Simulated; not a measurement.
# The substitutional impurity Hf_Mg in MgO (Fm-3m) at charge 0

Aim: the structure, spin and electronic states of Hf_Mg in MgO (Fm-3m) with charge 0. The model is a cell of 54 host atoms with 1 Mg taken out and 1 Hf put in.

Program: an electronic-structure code. Level of theory: plane-wave PAW DFT, r2SCAN; relaxation and single points of a defect supercell. Results are calculated unless marked as measured.

## Step 1: Starting point

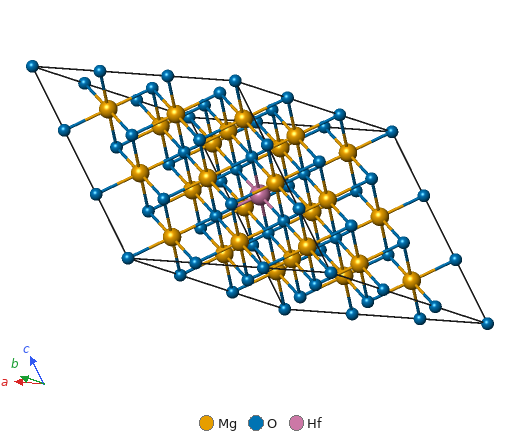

The cell as given, from a free direction (magnesium orange, oxygen blue, hafnium pink). Bonds to atoms that aren't drawn are left out. Some periodic images of atoms are drawn too.

The cell holds 54 atoms: 26 Mg, 27 O and 1 Hf. Cell: a = 8.925 Å, b = 8.925 Å, c = 8.925 Å, α = 60.0°, β = 60.0°, γ = 60.0°. It derives from MgO (space group Fm-3m). Nearest the centre at fractional (0.667, 0.667, 0.333): Hf51 at 0.00 Å, O28 at 2.10 Å, O44 at 2.10 Å, O32 at 2.10 Å, O34 at 2.10 Å, O46 at 2.10 Å, O50 at 2.10 Å, Mg9 at 2.98 Å.

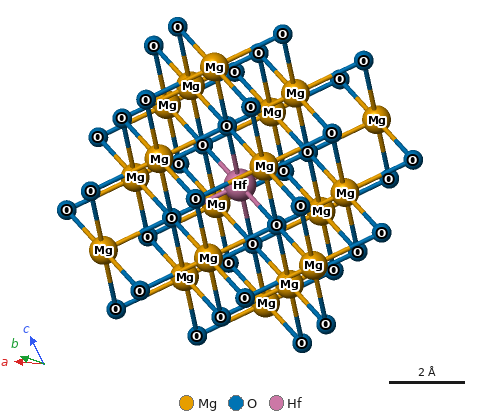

The atoms within 5 Å of the centre.

As a file:

```xyz
54
Lattice="0.0000 6.3112 6.3112 6.3112 0.0000 6.3112 6.3112 6.3112 0.0000" Properties=species:S:1:pos:R:3 pbc="T T T"
Mg    0.0000    0.0000    0.0000
O     2.1037    2.1037    2.1037
Mg    2.1037    2.1037    0.0000
O     4.2075    4.2075    2.1037
Mg    4.2075    4.2075    0.0000
O     6.3112    6.3112    2.1037
Mg    2.1037    0.0000    2.1037
O     4.2075    2.1037    4.2075
Mg    4.2075    2.1037    2.1037
O     6.3112    4.2075    4.2075
Mg    6.3112    4.2075    2.1037
O     8.4150    6.3112    4.2075
Mg    4.2075    0.0000    4.2075
O     6.3112    2.1037    6.3112
Mg    6.3112    2.1037    4.2075
O     8.4150    4.2075    6.3112
Mg    8.4150    4.2075    4.2075
O    10.5187    6.3112    6.3112
Mg    0.0000    2.1037    2.1037
O     2.1037    4.2075    4.2075
Mg    2.1037    4.2075    2.1037
O     4.2075    6.3112    4.2075
Mg    4.2075    6.3112    2.1037
O     6.3112    8.4150    4.2075
Mg    2.1037    2.1037    4.2075
O     4.2075    4.2075    6.3112
Mg    4.2075    4.2075    4.2075
O     6.3112    6.3112    6.3112
Mg    6.3112    6.3112    4.2075
O     8.4150    8.4150    6.3112
Mg    4.2075    2.1037    6.3112
O     6.3112    4.2075    8.4150
Mg    6.3112    4.2075    6.3112
O     8.4150    6.3112    8.4150
Mg    8.4150    6.3112    6.3112
O    10.5187    8.4150    8.4150
Mg    0.0000    4.2075    4.2075
O     2.1037    6.3112    6.3112
Mg    2.1037    6.3112    4.2075
O     4.2075    8.4150    6.3112
Mg    4.2075    8.4150    4.2075
O     6.3112   10.5187    6.3112
Mg    2.1037    4.2075    6.3112
O     4.2075    6.3112    8.4150
Mg    4.2075    6.3112    6.3112
O     6.3112    8.4150    8.4150
Mg    6.3112    8.4150    6.3112
O     8.4150   10.5187    8.4150
Mg    4.2075    4.2075    8.4150
O     6.3112    6.3112   10.5187
Hf    6.3112    6.3112    8.4150
O     8.4150    8.4150   10.5187
Mg    8.4150    8.4150    8.4150
O    10.5187   10.5187   10.5187
```

Known beforehand: the electronic dielectric constant, 3.24, and the static one, 10.37, from a response run on this crystal (DFPT, PBEsol) at that run's own cell.

The cell's shortest repeat is 8.9 Å.

The run is spin-polarised, with the moment locked to 2 μB.

## Step 2: Relaxation, r2SCAN

Random displacements of about 0.05 Å break the site symmetry at the start, so that the relaxation can reach a distorted minimum if there is one. Forces are taken at one point at (¼, ¼, ¼). The moment is locked at 2 μB to get this spin state; other moments, where tried, are runs of their own.

Input file q0_M2.relax/input.yaml:

```yaml
crystal:
  lattice:
    - [0.0, 2.10374764, 2.10374764]
    - [2.10374764, 0.0, 2.10374764]
    - [2.10374764, 2.10374764, 0.0]
  atoms:
    - { symbol: Mg, position: [0.0, 0.0, 0.0] }
    - { symbol: O, position: [0.5, 0.5, 0.5] }
  supercell: [3, 3, 3]
  defects: [{ substitution: { at: 50, symbol: Hf } }]
basis:
  ecutwfc: 500
  xc_grid: 2
hamiltonian:
  xc: r2scan
  pseudopotentials: { kind: paw, paw: { folder: soft_1 } }
kpoints:
  mp_grid: { grid: [1, 1, 1], shift: [0.25, 0.25, 0.25] }
magnetization:
  spin_polarized: true
  initial_magnetization: 2
  spin_locking: { lock_magnetization: hard }
scf:
  occupations: { method: fixed }
  max_iter: 100
output:
  forces: true
  charged_corrections: { epsilon: 3.24, static_epsilon: 10.37 }
relax:
  f_tol: 0.02
  max_steps: 80
  random_displacement: { amplitude: 0.05, seed: 2336 }
checkpoint:
  write: "../q0_M2.relax.run"
  compress: false
  write_wavefunctions: true
  write_every: 100000
```

The run is started by

```bash
dft run input.yaml --threads 4 --pin off --max-ram 7536MiB --backend cpu --events-out ev --progress --plain --runs-dir out
```

Numbers of over 12 decimals in the logs are rounded to 6 here.

What it wrote:

```text
[... repeated set-up lines and file paths are left out, and long positions are rounded to six places ...]
Warning: This run holds its total moment fixed (magnetization.spin_locking.lock_magnetization: hard) and mixes its density by anderson or broyden (scf.mixing.algorithm, typed or taken by auto). [...]
Engine: dft, x86_64-unknown-linux-gnu
Pseudopotentials: kind: paw
Pseudopotential: Mg, paw, valence charge 10, recommended cutoff 500 eV (meta_gga), soft_1/Mg.paw
Pseudopotential: O, paw, valence charge 6, recommended cutoff 500 eV (meta_gga), soft_1/O.paw
Pseudopotential: Hf, paw, valence charge 26, recommended cutoff 500 eV (meta_gga), soft_1/Hf.paw
Functional definition: r2SCAN
  parameter k0 = 0.174
  parameter k1 = 0.065
  parameter a1 = 4.9479
  exchange = r2scan_x(k0 = k0, k1 = k1, a1 = a1)
  correlation = r2scan_c
Crystal: 54 atoms, lattice volume = 502.776 Å³
Basis set: ecut = 500 eV, 12675 PW (Γ), exchange–correlation on 144×144×144 points (8 copies of the dense FFT grid, shifted against one another)
Bands: 279, of which v1, the nominal top of the filled ones, is band 224 counted from 1 (223 counted from 0)
Symmetry: 1 space group operations
k-points: 1
Non-local potential: Mg, projectors of the file, l = 0: 3, l = 1: 2, l = 2: 1
Non-local potential: O, projectors of the file, l = 0: 2, l = 1: 2, l = 2: 1
Non-local potential: Hf, projectors of the file, l = 0: 3, l = 1: 2, l = 2: 2, l = 3: 3
PAW form: soft (Blöchl's): semilocal exchange-correlation on the pseudo side does not see the compensation charge
PAW frozen core: Mg, regenerated for the run's functional (the file was generated under x = pbe(κ = 0.804, μ = 0.219515), c = pbe(β = 0.066725))
PAW frozen core: O, regenerated for the run's functional (the file was generated under x = pbe(κ = 0.804, μ = 0.219515), c = pbe(β = 0.066725))
PAW frozen core: Hf, regenerated for the run's functional (the file was generated under x = pbe(κ = 0.804, μ = 0.219515), c = pbe(β = 0.066725))
PAW one-centre angular grid: Mg, 302 points (default); XC on 224 Gauss nodes
PAW one-centre angular grid: O, 302 points (default); XC on 160 Gauss nodes
PAW one-centre angular grid: Hf, 974 points (default); XC on 224 Gauss nodes
Initial density: superposition of atomic densities (chi_scale 0.1, normalization cell, long waves kept (reshape's long-wave potential 0.26 eV rms))
Starting moments: Σ|m| = 2 μB on 54 of 54 sites
Initial wavefunctions: pseudopotential atomic-orbital guess
Functional: x = r2scan, c = r2scan; τ floored in thin density (d = 2e-4 eV/Å³)
SCF iter   1: F=—  HF=-81253.257490 eV  |F-HF|=—  |Δ(HF+E_count)|=         —  Δρ=5.05e-2 (↑5.05e-2 ↓4.66e-2)  dr2=5.34e1  dr2_τ=9.26e-1  dr2_m=7.20e-1  M=2.000 μB ∫|m|=2.113 μB  β_m=1.20  ethr=3.10e-3  ⟨swp⟩=5.0  Hψ=1602  notcnv=0  defer=104
preconditioner: auto → Resta (q_TF=auto, 2.676 Å⁻¹)  ε∞=3.1  [insulator: Δε(μ)=0.052 eV  Ē_g=17.421 eV  n_scr=168 (ndim 8)  ℏωp=25.2 eV  f_vac=0.000  ε∞_Penn≈3.1]
spin=Collinear: Resta preconditioning applied to the charge; magnetization (m = ρ↑ − ρ↓) channel mixes plain (no charge-response kernel on spin).
SCF iter   2: F=—  HF=-81252.156100 eV  |F-HF|=—  |Δ(HF+E_count)|=    1.10e0  Δρ=3.03e-2 (↑2.94e-2 ↓3.03e-2)  dr2=1.74e1  dr2_τ=1.54e-1  dr2_m=3.86e-2  M=2.000 μB ∫|m|=2.174 μB  β_m=1.20  ethr=3.10e-3  ⟨swp⟩=3.0  Hψ=1014  notcnv=0  defer=104  κ⁻¹=1.0e0(r=1)
SCF iter   3: F=—  HF=-81253.089789 eV  |F-HF|=—  |Δ(HF+E_count)|=   9.34e-1  Δρ=1.50e-2 (↑1.40e-2 ↓1.50e-2)  dr2=3.43e0  dr2_τ=5.25e-2  dr2_m=1.96e-2  M=2.000 μB ∫|m|=2.099 μB  β_m=1.20  ethr=3.10e-3  ⟨swp⟩=3.0  Hψ=1008  notcnv=0  defer=106  κ⁻¹=1.2e-1(r=2)
SCF iter   4: F=—  HF=-81254.979988 eV  |F-HF|=—  |Δ(HF+E_count)|=    1.89e0  Δρ=1.36e-2 (↑1.36e-2 ↓5.94e-3)  dr2=2.74e0  dr2_τ=3.87e-2  dr2_m=1.83e-1  M=2.000 μB ∫|m|=2.070 μB  β_m=1.20  ethr=7.66e-4  ⟨swp⟩=3.5  Hψ=937  notcnv=0  defer=106  κ⁻¹=3.4e-2(r=3)
SCF iter   5: F=—  HF=-81254.967081 eV  |F-HF|=—  |Δ(HF+E_count)|=   1.29e-2  Δρ=1.06e-2 (↑1.06e-2 ↓5.89e-3)  dr2=1.94e0  dr2_τ=2.15e-2  dr2_m=6.86e-2  M=2.000 μB ∫|m|=2.053 μB  β_m=1.20  ethr=6.11e-4  ⟨swp⟩=2.0  Hψ=722  notcnv=0  defer=105  κ⁻¹=9.2e-4(r=4)
SCF iter   6: F=—  HF=-81254.936028 eV  |F-HF|=—  |Δ(HF+E_count)|=   3.11e-2  Δρ=5.63e-3 (↑5.63e-3 ↓4.02e-3)  dr2=3.71e-1  dr2_τ=4.03e-3  dr2_m=1.57e-2  M=2.000 μB ∫|m|=2.047 μB  β_m=1.20  ethr=4.32e-4  ⟨swp⟩=3.0  Hψ=939  notcnv=0  defer=106  κ⁻¹=6.1e-4(r=5)
SCF iter   7: F=—  HF=-81255.118348 eV  |F-HF|=—  |Δ(HF+E_count)|=   1.82e-1  Δρ=5.84e-3 (↑5.84e-3 ↓1.84e-3)  dr2=4.42e-1  dr2_τ=8.46e-3  dr2_m=3.21e-2  M=2.000 μB ∫|m|=2.057 μB  β_m=1.20  ethr=8.28e-5  ⟨swp⟩=3.5  Hψ=1004  notcnv=0  defer=106  κ⁻¹=5.8e-4(r=6)
SCF iter   8: F=—  HF=-81255.113886 eV  |F-HF|=—  |Δ(HF+E_count)|=   4.46e-3  Δρ=4.89e-3 (↑4.89e-3 ↓1.89e-3)  dr2=3.14e-1  dr2_τ=5.29e-3  dr2_m=1.87e-2  M=2.000 μB ∫|m|=2.056 μB  β_m=1.20  ethr=8.28e-5  ⟨swp⟩=2.0  Hψ=465  notcnv=0  defer=106  κ⁻¹=4.8e-5(r=7)
SCF iter   9: F=—  HF=-81255.105097 eV  |F-HF|=—  |Δ(HF+E_count)|=   8.79e-3  Δρ=2.71e-3 (↑2.71e-3 ↓1.70e-3)  dr2=9.16e-2  dr2_τ=1.24e-3  dr2_m=3.48e-3  M=2.000 μB ∫|m|=2.055 μB  β_m=1.20  ethr=7.01e-5  ⟨swp⟩=2.5  Hψ=701  notcnv=0  defer=106  κ⁻¹=2.8e-5(r=8)
SCF iter  10: F=—  HF=-81255.108763 eV  |F-HF|=—  |Δ(HF+E_count)|=   3.67e-3  Δρ=1.38e-3 (↑1.38e-3 ↓1.04e-3)  dr2=2.30e-2  dr2_τ=3.06e-4  dr2_m=9.09e-4  M=2.000 μB ∫|m|=2.054 μB  β_m=1.20  ethr=2.04e-5  ⟨swp⟩=3.0  Hψ=1002  notcnv=0  defer=106  κ⁻¹=3.2e-5(r=8)
SCF iter  11: F=—  HF=-81255.112540 eV  |F-HF|=—  |Δ(HF+E_count)|=   3.78e-3  Δρ=1.23e-3 (↑1.23e-3 ↓6.18e-4)  dr2=2.13e-2  dr2_τ=3.68e-4  dr2_m=1.34e-3  M=2.000 μB ∫|m|=2.053 μB  β_m=1.20  ethr=5.13e-6  ⟨swp⟩=3.0  Hψ=862  notcnv=0  defer=106  κ⁻¹=4.1e-5(r=8)
SCF iter  12: F=—  HF=-81255.111539 eV  |F-HF|=—  |Δ(HF+E_count)|=   1.00e-3  Δρ=5.34e-4 (↑5.34e-4 ↓2.64e-4)  dr2=1.30e-3  dr2_τ=5.46e-5  dr2_m=3.53e-4  M=2.000 μB ∫|m|=2.054 μB  β_m=1.20  ethr=4.75e-6  ⟨swp⟩=3.0  Hψ=862  notcnv=0  defer=106  κ⁻¹=1.6e-4(r=8)
SCF iter  13: F=—  HF=-81255.113688 eV  |F-HF|=—  |Δ(HF+E_count)|=   2.15e-3  Δρ=5.15e-4 (↑5.15e-4 ↓1.68e-4)  dr2=2.14e-3  dr2_τ=4.57e-5  dr2_m=2.39e-4  M=2.000 μB ∫|m|=2.054 μB  β_m=1.20  ethr=2.91e-7  ⟨swp⟩=2.5  Hψ=980  notcnv=0  defer=106  κ⁻¹=1.2e-4(r=8)
SCF iter  14: F=—  HF=-81255.113864 eV  |F-HF|=—  |Δ(HF+E_count)|=   1.76e-4  Δρ=3.63e-4 (↑3.63e-4 ↓1.73e-4)  dr2=6.75e-4  dr2_τ=1.42e-5  dr2_m=7.85e-5  M=2.000 μB ∫|m|=2.054 μB  β_m=1.20  ethr=2.91e-7  ⟨swp⟩=2.0  Hψ=859  notcnv=0  defer=106  κ⁻¹=2.4e-5(r=8)
[...]
SCF iter   4: F=—  HF=-81256.349344 eV  |F-HF|=—  |Δ(HF+E_count)|=   1.23e-3  Δρ=1.98e-4 (↑1.98e-4 ↓1.96e-4)  dr2=7.37e-4  dr2_τ=1.03e-5  dr2_m=9.35e-6  M=2.000 μB ∫|m|=2.068 μB  β_m=1.20  ethr=9.01e-7  ⟨swp⟩=2.0  Hψ=908  notcnv=0  defer=106  κ⁻¹=1.4e-3(r=3)
SCF iter   5: F=—  HF=-81256.349396 eV  |F-HF|=—  |Δ(HF+E_count)|=   5.22e-5  Δρ=1.32e-4 (↑1.25e-4 ↓1.32e-4)  dr2=2.78e-4  dr2_τ=4.37e-6  dr2_m=2.26e-6  M=2.000 μB ∫|m|=2.068 μB  β_m=1.20  ethr=1.64e-7  ⟨swp⟩=2.0  Hψ=836  notcnv=0  defer=104  κ⁻¹=8.4e-4(r=4)
SCF iter   6: F=—  HF=-81256.349503 eV  |F-HF|=—  |Δ(HF+E_count)|=   1.07e-4  Δρ=4.51e-5 (↑4.51e-5 ↓4.21e-5)  dr2=2.40e-5  dr2_τ=6.19e-7  dr2_m=1.97e-6  M=2.000 μB ∫|m|=2.068 μB  β_m=1.20  ethr=6.20e-8  ⟨swp⟩=2.0  Hψ=878  notcnv=0  defer=102  κ⁻¹=1.7e-4(r=5)
SCF iter   7: F=—  HF=-81256.350087 eV  |F-HF|=—  |Δ(HF+E_count)|=   5.84e-4  Δρ=3.30e-5 (↑3.30e-5 ↓2.88e-5)  dr2=1.03e-5  dr2_τ=2.09e-7  dr2_m=1.27e-7  M=2.000 μB ∫|m|=2.068 μB  β_m=1.20  ethr=5.36e-9  ⟨swp⟩=2.0  Hψ=861  notcnv=0  defer=102  κ⁻¹=3.3e-5(r=6)
SCF iter   8: F=—  HF=-81256.350090 eV  |F-HF|=—  |Δ(HF+E_count)|=   2.91e-6  Δρ=1.63e-5 (↑1.55e-5 ↓1.63e-5)  dr2=2.55e-6  dr2_τ=5.23e-8  dr2_m=3.72e-8  M=2.000 μB ∫|m|=2.068 μB  β_m=1.20  ethr=2.30e-9  ⟨swp⟩=2.0  Hψ=848  notcnv=0  defer=102  κ⁻¹=1.0e-5(r=7)
SCF iter   9: F=—  HF=-81256.350091 eV  |F-HF|=—  |Δ(HF+E_count)|=   7.60e-7  Δρ=8.22e-6 (↑7.25e-6 ↓8.22e-6)  dr2=7.56e-7  dr2_τ=9.68e-9  dr2_m=6.61e-9  M=2.000 μB ∫|m|=2.068 μB  β_m=1.20  ethr=5.70e-10  ⟨swp⟩=2.0  Hψ=852  notcnv=0  defer=102  κ⁻¹=2.9e-6(r=8)
SCF iter  10: F=—  HF=-81256.350091 eV  |F-HF|=—  |Δ(HF+E_count)|=   3.07e-7  Δρ=2.80e-6 (↑2.80e-6 ↓2.74e-6)  dr2=7.59e-8  dr2_τ=2.39e-9  dr2_m=6.34e-9  M=2.000 μB ∫|m|=2.068 μB  β_m=1.20  ethr=2.23e-11  ⟨swp⟩=2.5  Hψ=1970  notcnv=0  κ⁻¹=1.4e-5(r=8)
SCF iter  11: F=—  HF=-81256.350091 eV  |F-HF|=—  |Δ(HF+E_count)|=   6.90e-8  Δρ=2.33e-6 (↑2.33e-6 ↓1.74e-6)  dr2=3.93e-8  dr2_τ=8.46e-10  dr2_m=1.78e-9  M=2.000 μB ∫|m|=2.068 μB  β_m=1.20  ethr=1.69e-11  ⟨swp⟩=4.0  Hψ=1543  notcnv=0  κ⁻¹=4.0e-6(r=8)
SCF iter  12: F=-81256.350091 eV  HF=-81256.350091 eV  |F-HF|=2.17e-9  |Δ(HF+E_count)|=   9.11e-9  Δρ=1.52e-6 (↑1.52e-6 ↓1.23e-6)  dr2=2.04e-8  dr2_τ=2.98e-10  dr2_m=3.26e-10  M=2.000 μB ∫|m|=2.068 μB  ethr=8.77e-12  ⟨swp⟩=3.5  Hψ=1372  notcnv=0
SCF 9 converged in 12 iterations: F = -81256.350091 eV  dr2 = 2.04e-8
relax step   9: F+E_penalty+E_count = -81256.35009097 eV  Δ(F+E_penalty+E_count) = -6.963e-4 eV  max|allowed force component| = 1.515e-2 eV/Å  Δτ_max = 0.0045 Å  (12 SCF iters, accepted)
NSCF: frozen V_eff on 1 k-points
the band table was solved once a step of the walk had ended and its energy, with any forces and stress, was formed, with the checks that follow a solve (2303 applications of the Hamiltonian). They found nothing against the state; [...]
iter 1 solved again at ethr=4.58e-12 eV; its pass at ethr=3.10e-3 eV (dr2=2.05e-8 eV) is discarded
SCF iter   1: F=—  HF=-81256.350091 eV  |F-HF|=—  |Δ(HF+E_count)|=         —  Δρ=1.52e-6 (↑1.52e-6 ↓1.23e-6)  dr2=2.04e-8  dr2_τ=2.98e-10  dr2_m=3.26e-10  M=2.000 μB ∫|m|=2.068 μB  β_m=1.20  ethr=4.58e-12  ⟨swp⟩=1.0  Hψ=1550  notcnv=0
SCF iter   2: F=-81256.350091 eV  HF=-81256.350091 eV  |F-HF|=8.15e-10  |Δ(HF+E_count)|=   2.74e-9  Δρ=1.16e-6 (↑1.16e-6 ↓1.00e-6)  dr2=1.36e-8  dr2_τ=1.52e-10  dr2_m=6.43e-11  M=2.000 μB ∫|m|=2.068 μB  ethr=4.55e-12  ⟨swp⟩=3.0  Hψ=1054  notcnv=0
SCF 10 converged in 2 iterations: F = -81256.350091 eV  dr2 = 1.36e-8
NSCF: frozen V_eff on 1 k-points
the band table was solved once a step of the walk had ended and its energy, with any forces and stress, was formed, with the checks that follow a solve (1617 applications of the Hamiltonian). They found nothing against the state; [...]
SCF converged after 2 iterations
Stability not checked: this state was not tested for a lower state beside it, because the mixer in use, unlike msr1, does not test its closes by its own steps (another_mixer; see scf.mixing.algorithm and scf.lower_state_search)
Magnetization: 2.0000 μB (225.0000 up, 223.0000 down)
Absolute magnetization: 2.0844 μB (∫|ρ↑−ρ↓|, with the PAW one-centre terms)
Spin contamination: 0.0053 ħ² per cell (⟨S²⟩ above its minimum at these occupations)
Per-site moments (μB) at R_I (Å): [(0.000703853, 0.831794), (0.0011733, 0.859239), (0.000795022, 0.864004), [... 51 left out ...]
Free energy (F): -81256.350091 eV
Harris-Foulkes:  -81256.350091 eV  (|F-HF|=8.15e-10)
Internal energy: -81256.350091 eV  (E = F + TS)
E sigma→0 (E₀):  -81256.350091 eV
Fermi energy:    13.648841 (↑ 13.648841, ↓ 8.197937) eV
--- Per-component energies (eV) ---
  E_band       = -8064.006859
  E_kinetic    = 6960.498115
  E_local      = -51398.381783  (includes V_loc(G=0)·N_el)
  E_nonlocal   = 6523.456201
  E_hartree    = 18237.302065
  E_xc         = -2895.564110
  E_vxc        = -4088.549473  (∫ρ·V_xc dr)
  E_paw        = -20087.242951  (= ΣΔE_a)
  E_vpaw       = -2792.516235  (= ΣTr[D̂ρ^β])
  E_aug_tail   = 0.007621  (compensation charges beyond the density's cutoff)
  E_vtau       = 256.872690  (kinetic-family band-sum trace: ∫τ·v_τ [+ j·A + Jᵃ·Aᵃ] dr)
  E_ewald      = -38595.202983
  E_core_change = -1.222266  (= ΣΔE_core)
  E_smearing   = -0.000000  (= −TS)
  E_closure    = 0.000000  (closes the sum)
  Σ components = -81256.350091   (vs F -81256.350091, Δ=0.00e0)
--- Forces (eV/Å), atoms counted from 1 ---
  atom   1  Mg     0.00021526     0.00006021    -0.00399451
  atom   2  O     -0.00346349    -0.00275517    -0.00220396
  [... 25 atoms left out ...]
  atom  28  O      0.00871784     0.00134359     0.01502142
  [... 3 atoms left out ...]
  atom  32  O     -0.00507978    -0.00894513    -0.00160049
  [... 1 atom left out ...]
  atom  34  O     -0.00078408    -0.00166665    -0.00930675
  atom  35  Mg     0.00730736     0.00172981    -0.00595546
  [... 8 atoms left out ...]
  atom  44  O     -0.00200847    -0.00231121     0.01181099
  [... 1 atom left out ...]
  atom  46  O      0.00246035     0.00982802    -0.00401237
  atom  47  Mg    -0.00127754     0.00969739    -0.00377007
  [... 2 atoms left out ...]
  atom  50  O     -0.00495869    -0.00084040    -0.01393095
  atom  51  Hf    -0.00091823    -0.00105043     0.00476562
  [... 1 atom left out ...]
  atom  53  Mg    -0.00382577     0.00060913    -0.00190301
  [... 1 atom left out ...]
  max |Σ_I F_I| component: 2.11e-2 eV/Å
--- Band table (eV) ---
  k-point 0 ↑: bands = ["-66.8324", "-66.8312", "-66.7370", "-66.7351", [... 271 left out ...] "21.7803", "21.8827", "21.9305", "21.9557"]
  k-point 0 ↓: bands = ["-66.8294", "-66.8282", "-66.7362", "-66.7343", [... 271 left out ...] "21.8667", "21.9216", "21.9892", "22.0120"]
--- Relaxed structure (9 steps of the walk, 6 accepted, 0 SCFs on fresh bases) ---
  F+E_penalty+E_count = -81256.35009097 eV   max|allowed force component| = 1.515e-2 eV/Å
  atoms:
    - { symbol: Mg, position: [0.000331, 0.002341, -0.002529] }
    - { symbol: O, position: [0.166165, 0.167005, 0.166239] }
    [... 25 atoms left out ...]
    - { symbol: O, position: [0.498595, 0.484063, 0.515930] }
    [... 3 atoms left out ...]
    - { symbol: O, position: [0.499002, 0.849396, 0.150865] }
    [... 1 atom left out ...]
    - { symbol: O, position: [0.492791, 0.840548, 0.506648] }
    - { symbol: Mg, position: [0.330007, 0.666349, 0.669295] }
    [... 8 atoms left out ...]
    - { symbol: O, position: [0.839987, 0.493065, 0.159477] }
    [... 1 atom left out ...]
    - { symbol: O, position: [0.833754, 0.484541, 0.514907] }
    - { symbol: Mg, position: [0.666273, 0.326629, 0.673180] }
    [... 2 atoms left out ...]
    - { symbol: O, position: [0.834190, 0.849255, 0.150310] }
    - { symbol: Hf, position: [0.666161, 0.666817, 0.333043] }
    [... 1 atom left out ...]
    - { symbol: Mg, position: [0.666756, 0.666485, 0.669539] }
    [... 1 atom left out ...]
```

The job ended after 6.1 min (4 threads of Intel Xeon Platinum 8175M at 2.50GHz (Skylake/Cascade Lake), shared host; peak memory 2.6 GiB).

(Part 1 of 2 ends here.)

[Logs are printed without paths, hosts, clocks, repeated set-up lines and the standing remarks that a program may print on its own settings, such as how far it seeks lower states.]

[Hosts, paths, dates, database ids (printed as entryN), source tags and the programs' standing remarks are cut or masked in the printed files.]

[A defect's name tells the site on which it was built; relaxed atoms can leave that site.]

[For some hosts the program warned that the k-mesh of the response run may be too coarse for force constants and the static dielectric constant; such warnings are not shown here.]
